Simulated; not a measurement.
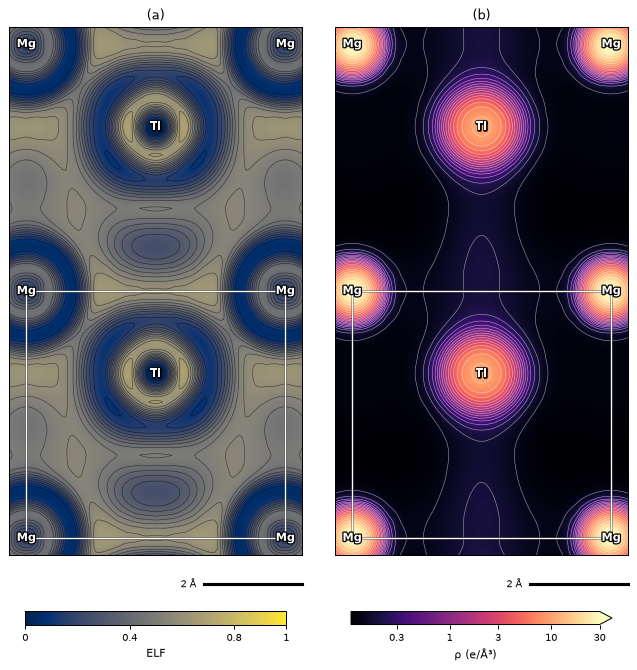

MgTi. (a) ELF; (b) valence pseudo-density on the (110) plane of the conventional cell.

Space group P-6m2; a structure from a database of computed crystals, not necessarily the ambient phase; computed pressure about −5 GPa in this cell; spin-polarised.

Theory: DFT, LDA, PAW with the program's default frozen-core files, scalar-relativistic.

Read the bonding off the picture.

Answer. The section cuts through Mg and Ti sites.
Mg–Ti (3.12 Å): the density is about 0.13 e/Å³ at the midpoint; the ELF is about 0.40 at the midpoint.
Between the atoms the lowest density in this plane is 0.11 e/Å³.
The features right at Ti lie inside the PAW spheres, where the map follows smoothed inner orbitals and isn't to be read closely.

Does the calculation give a band gap?

Answer. It is metallic or semimetallic at this level of theory: no gap opens.

The run behind this (2 atoms in its input) took 19 s of wall time on one thread of Arm Neoverse V1, with a peak memory of 0.38 GiB. The host was shared, and the program was a development build.
